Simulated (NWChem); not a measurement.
# r2SCAN/cc-pVTZ run of HBr (SMILES Br), part 1 of 2

Aim: the vertical singlet–triplet gap of HBr at r2SCAN/cc-pVTZ, from 2 runs. 

The calculation is run with NWChem 7.3.0.

8 further runs of the same task are left out: 8 that didn't finish.

**The experiment to reproduce.**

NIST CCCBDB quotes, for the gas: dipole moment 0.83 D.

The results are compared with them further down.

## 1. The structure to begin with

HBr: 2 atoms, total charge 0, spin state singlet. SMILES: `Br`. The shape is that of a PBE0-D4/def2-TZVP optimisation.

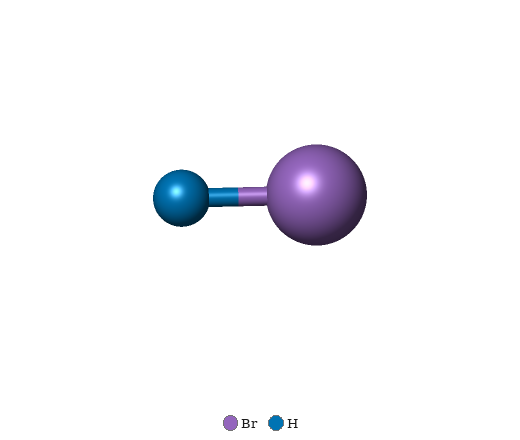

Viewed from a chosen angle; bromine purple, hydrogen blue.

## 2. Energy and gradient at r2SCAN/cc-pVTZ

Contents of work.nw:

```
start work
memory 2200 mb
charge 0

geometry noautosym nocenter noautoz
   Br    -0.603220     0.217960    -0.305050
   H      0.603220    -0.217960     0.305050
end

basis spherical bse
   * library cc-pVTZ
end

dft
   xc r2scan
   mult 1
   grid xfine
   convergence energy 1e-08
   iterations 100
   mulliken
end

task dft gradient
```

Run with:

```sh
$ nwchem work.nw > work.out
```

Standard output:

```text
Northwest Computational Chemistry Package (NWChem) 7.3.0
             --------------------------------------------------------

           Job information
           ---------------

    nwchem branch   = 7.3.0
    use scalapack   = T
    input           = work.nw
    prefix          = work.
    data base       = ./work.db
    status          = startup
    nproc           =        1

           Memory information
           ------------------

    heap     =     72089600 doubles =      550.0 Mbytes
    stack    =     72089597 doubles =      550.0 Mbytes
    global   =    144179200 doubles =     1100.0 Mbytes (distinct from heap & stack)
    total    =    288358397 doubles =     2200.0 Mbytes
    verify   = yes
    hardfail = no

           Directory information
           ---------------------

  0 permanent = .
  0 scratch   = .

                                NWChem Input Module
                                -------------------

 Scaling coordinates for geometry "geometry" by  1.889725989
 (inverse scale =  0.529177249)

                             Geometry "geometry" -> ""
                             -------------------------

 Output coordinates in angstroms (scale by  1.889725989 to convert to a.u.)

  No.       Tag          Charge          X              Y              Z
 ---- ---------------- ---------- -------------- -------------- --------------
    1 Br                  35.0000    -0.60322000     0.21796000    -0.30505000
    2 H                    1.0000     0.60322000    -0.21796000     0.30505000

      Atomic Mass
      -----------

      Br                79.916500
      H                  1.007825

 Effective nuclear repulsion energy (a.u.)      13.0387509519

            Nuclear Dipole moment (a.u.)
            ----------------------------
        X                 Y               Z
 ---------------- ---------------- ----------------
   -38.7572973683    14.0040790000   -19.5996710358

            XYZ format geometry
            -------------------
     2
 geometry
 Br                   -0.60322000     0.21796000    -0.30505000
 H                     0.60322000    -0.21796000     0.30505000

 ==============================================================================
                                internuclear distances
 ------------------------------------------------------------------------------
       center one      |      center two      | atomic units |  angstroms
 ------------------------------------------------------------------------------
    2 H                |   1 Br               |     2.68431  |     1.42047
 ------------------------------------------------------------------------------
                         number of included internuclear distances:          1
 ==============================================================================

 Summary of "ao basis" -> "" (spherical)
 ------------------------------------------------------------------------------
       Tag                 Description            Shells   Functions and Types
 ---------------- ------------------------------  ------  ---------------------
 *                          cc-pVTZ                   on all atoms

                                 NWChem DFT Module
                                 -----------------

                      Basis "ao basis" -> "ao basis" (spherical)
                      -----
  [basis functions not shown]

 Summary of "ao basis" -> "ao basis" (spherical)
 ------------------------------------------------------------------------------
       Tag                 Description            Shells   Functions and Types
 ---------------- ------------------------------  ------  ---------------------
 Br                         cc-pVTZ                 15       43   6s5p3d1f
 H                          cc-pVTZ                  6       14   3s2p1d

 Summary of "ao basis" -> "ao basis" (spherical)
 ------------------------------------------------------------------------------
       Tag                 Description            Shells   Functions and Types
 ---------------- ------------------------------  ------  ---------------------
 Br                         cc-pVTZ                 15       43   6s5p3d1f
 H                          cc-pVTZ                  6       14   3s2p1d

  Caching 1-el integrals
  itol2e modified to match energy
  convergence criterion.
  tol_rho modified to match energy
  convergence criterion.

            General Information
            -------------------
          SCF calculation type: DFT
          Wavefunction type:  closed shell.
          No. of atoms     :     2
          No. of electrons :    36
           Alpha electrons :    18
            Beta electrons :    18
          Charge           :     0
          Spin multiplicity:     1
          Use of symmetry is: off; symmetry adaption is: off
          Maximum number of iterations: 100
          AO basis - number of functions:    57
                     number of shells:    21
          Convergence on energy requested:  1.00D-08
          Convergence on density requested:  1.00D-05
          Convergence on gradient requested:  5.00D-04

              XC Information
              --------------
                      r^2SCAN Method XC Functional
               r^2SCAN metaGGA Exchange Functional  1.000
                     r^2SCAN Correlation Potential  1.000

[... 11 lines left out ...]
          Spatial weights used:  Erf1
[... 1 line left out ...]
          Convergence Information
[... 1 line left out ...]
          Convergence aids based upon iterative change in
          total energy or number of iterations.
[... 52 lines left out ...]
   convergence    iter        energy       DeltaE   RMS-Dens  Diis-err    time
[... 7 lines left out ...]
         Total DFT energy =    -2574.787225053507
      One electron energy =    -3608.517381141942
           Coulomb energy =     1112.343178792504
    Exchange-Corr. energy =      -91.651773655987
 Nuclear repulsion energy =       13.038750951919
[... 5 lines left out ...]
                       DFT Final Molecular Orbital Analysis
[... 422 lines left out ...]
     ---------------------------------------------
      Total Density - Mulliken Population Analysis
     ---------------------------------------------

    Atom       Charge   Shell Charges
 -----------   ------   -------------------------------------------------------
    1 Br  35    35.13   2.00  2.01  1.92  0.43  1.08  0.50  6.00  5.84  1.25  2.81  1.27  9.64  0.37  0.02  0.00
    2 H    1     0.87   0.22  0.48  0.10  0.01  0.06  0.00

     -------------------------------------------
      Total Density - Lowdin Population Analysis
     -------------------------------------------

    Atom       Charge   Shell Charges
 -----------   ------   -------------------------------------------------------
    1 Br  35    34.86   2.00  1.93  1.31  0.76  1.13  0.58  5.99  4.82  1.90  2.87  1.53  9.32  0.66  0.06  0.01
    2 H    1     1.14   0.22  0.43  0.22  0.02  0.23  0.03

 center of mass
 --------------
 x =  -1.11152756 y =   0.40162552 z =  -0.56210252

 moments of inertia (a.u.)
 ------------------
           1.998334958397           1.869186739847          -2.616055308269
           1.869186739847           6.496055250767           0.945252834771
          -2.616055308269           0.945252834771           5.848497593577

     Multipole analysis of the density
     ---------------------------------

     L   x y z        total         alpha         beta         nuclear
     -   - - -        -----         -----         ----         -------
     0   0 0 0     -0.000000    -18.000000    -18.000000     36.000000

     1   1 0 0      0.324126     19.540712     19.540712    -38.757297
[... 8 lines of this table left out ...]
     2   0 0 2    -14.338547    -13.150803    -13.150803     11.963059

            General Information
            -------------------
          SCF calculation type: DFT
          Wavefunction type:  closed shell.
          No. of atoms     :     2
          No. of electrons :    36
           Alpha electrons :    18
            Beta electrons :    18
          Charge           :     0
          Spin multiplicity:     1
          Use of symmetry is: off; symmetry adaption is: off
          Maximum number of iterations: 100
          AO basis - number of functions:    57
                     number of shells:    21
          Convergence on energy requested:  1.00D-08
          Convergence on density requested:  1.00D-05
          Convergence on gradient requested:  5.00D-04

              XC Information
              --------------
                      r^2SCAN Method XC Functional
               r^2SCAN metaGGA Exchange Functional  1.000
                     r^2SCAN Correlation Potential  1.000

             Grid Information
             ----------------
          Grid used for XC integration:  xfine
          Radial quadrature: Mura-Knowles
          Angular quadrature: Lebedev.
          Tag              B.-S. Rad. Rad. Pts. Rad. Cut. Ang. Pts.
          ---              ---------- --------- --------- ---------
          Br                  1.15      160           8.0      1454
          H                   0.35      100           8.0      1202
          Grid pruning is: on
          Number of quadrature shells:   260
          Spatial weights used:  Erf1

          Convergence Information
          -----------------------
          Convergence aids based upon iterative change in
          total energy or number of iterations.
          Levelshifting, if invoked, occurs when the
          HOMO/LUMO gap drops below (HL_TOL):  1.00D-02
          DIIS, if invoked, will attempt to extrapolate
          using up to (NFOCK): 10 stored Fock matrices.

                    Damping( 0%)  Levelshifting(0.5)       DIIS
                  --------------- ------------------- ---------------
          dE  on:    start            ASAP                start
          dE off:    2 iters        100 iters           100 iters

      Screening Tolerance Information
      -------------------------------
          Density screening/tol_rho:  1.00D-11
          AO Gaussian exp screening on grid/accAOfunc:  18
          CD Gaussian exp screening on grid/accCDfunc:  20
          XC Gaussian exp screening on grid/accXCfunc:  20
          Schwarz screening/accCoul:  1.00D-09

                            NWChem DFT Gradient Module
                            --------------------------

  charge          =   0.00
  wavefunction    = closed shell

                         DFT ENERGY GRADIENTS

    atom               coordinates                        gradient
                 x          y          z           x          y          z
   1 Br     -1.139921   0.411885  -0.576461    0.000160  -0.000058   0.000081
   2 H       1.139921  -0.411885   0.576461   -0.000160   0.000058  -0.000081

                 ----------------------------------------
                 |  Time  |  1-e(secs)   |  2-e(secs)   |
                 ----------------------------------------
                 |  CPU   |       0.01   |      17.54   |
                 ----------------------------------------
                 |  WALL  |       0.01   |      17.54   |
                 ----------------------------------------

 Task  times  cpu:      109.5s     wall:      109.5s
 Total times  cpu:      109.6s     wall:      109.6s
```

Wall time 1.8 min (1 thread of Intel Xeon Platinum 8259CL at 2.50GHz (Skylake/Cascade Lake), shared host); peak memory 0.14 GiB.

(Continued in part 2 of 2.)
